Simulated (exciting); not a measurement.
# X-ray absorption near the Na K edge of NaCl from the Bethe–Salpeter equation

NaCl in the cubic space group Fm3̄m, with a = 5.620 Å. The absorbing Na atom has six Cl at 2.81 Å as nearest neighbours. The Na K edge comes from the Bethe–Salpeter equation on PBEsol bands in exciting, an all-electron program, with 18 empty bands on 5 × 5 × 5 k-points and a Lorentzian half width of 0.45 eV. The curves differ in how much of the interaction between the excited electron and the core hole they keep.

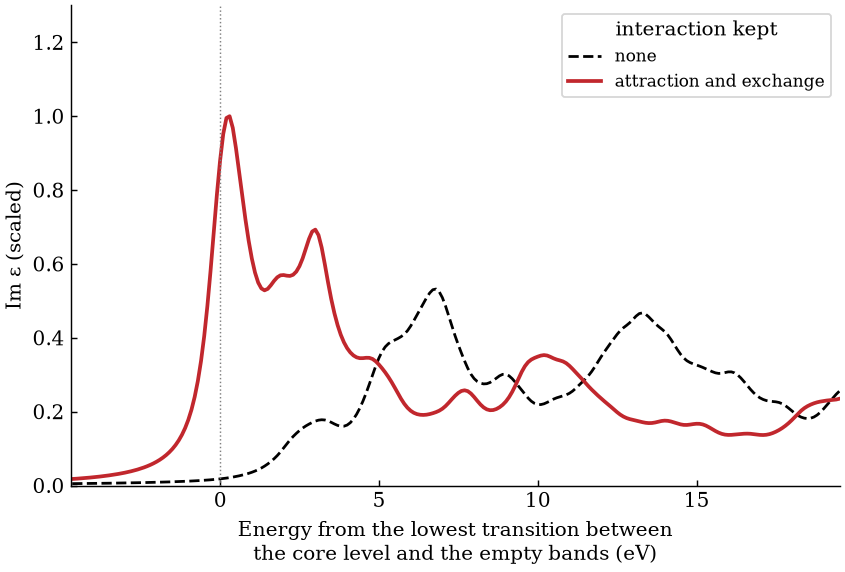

In the range drawn the curve without any interaction is highest at 6.8 eV, the one with the full interaction at 0.3 eV. Of the absorption drawn, the part below 3 eV rises from 5 to 40 %: the attraction between the electron and the hole moves weight down. The first bright line lies 0.5 eV below the plot's zero: there the electron is bound to the core hole, though the broadening merges the line with its neighbours. On 125 k-points such energies aren't converged. Small wiggles at higher energy come partly from the coarse mesh. The computed onset is no measured edge energy, so only energy differences are shown.

Wall times in the study that this comes from, which may hold more runs than are used here (exciting, PBEsol, LAPW, NaCl, 2 atoms), on shared hosts:

| run | k-mesh | empty bands | hardware | runs | wall time |
| --- | --- | --- | --- | --- | --- |
| SCF | 4×4×4 | – | 4 MPI ranks of Arm Neoverse V1 | 2 | 12 to 14 s each |
| core-level BSE | 5×5×5 | 18 | 4 MPI ranks of Arm Neoverse V1 | 1 | 12 min |
| independent-particle core spectrum, from stored matrix elements | 5×5×5 | 18 | 4 threads of Arm Neoverse V1 | 1 | 1.5 s |

Each time is that of one step. Some steps read the files of earlier runs, which need not all be listed here.
